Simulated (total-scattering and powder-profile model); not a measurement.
# Pair distribution function of Ca₃FeRhO₆

Ca₃FeRhO₆ (space group R3̄c, No. 167), a = 9.188 Å and c = 10.775 Å. The reduced pair distribution function G(r) below was computed from this structure for X-rays, with data up to Q = 22 Å⁻¹.

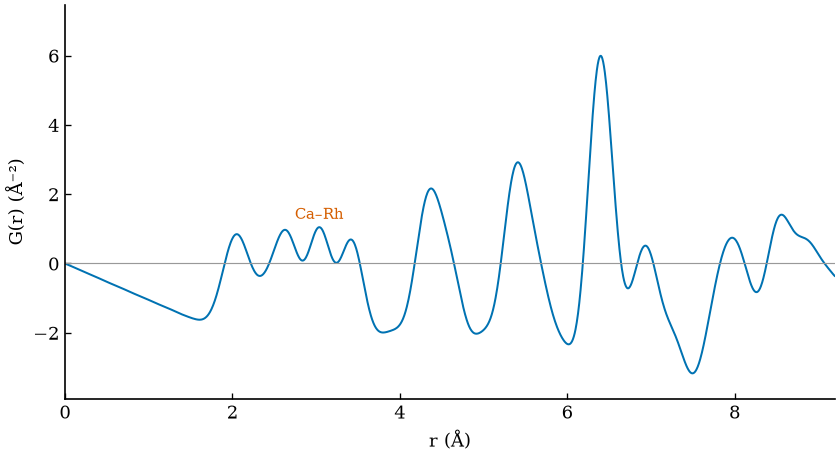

The first peak, at 2.05 Å, comes from Rh–O pairs: in the structure Rh has six O neighbours at 2.02 Å. Fe–O pairs at 2.10 Å and Ca–O pairs at 2.32 Å lie under the same peak or beside it. Next come Ca–O pairs at 2.53 to 2.58 Å, Fe–Rh pairs at 2.69 Å and O–O pairs at 2.69 Å. With X-rays a pair counts by the product of its electrons: Rh–Rh weighs 32 times as much as O–O. Below the first distance there are no pairs, so G(r) falls along −4πρ₀r, here with ρ₀ = 0.084 atoms/Å³.

```
 pair  distance (Å)  neighbours per first atom
 Rh–O          2.02                          6
 Fe–O          2.10                          6
 Ca–O          2.32                          2
 Ca–O  2.53 to 2.58                          6
Fe–Rh          2.69                          2
  O–O          2.69                          2
  O–O  2.83 to 3.01                          5
```
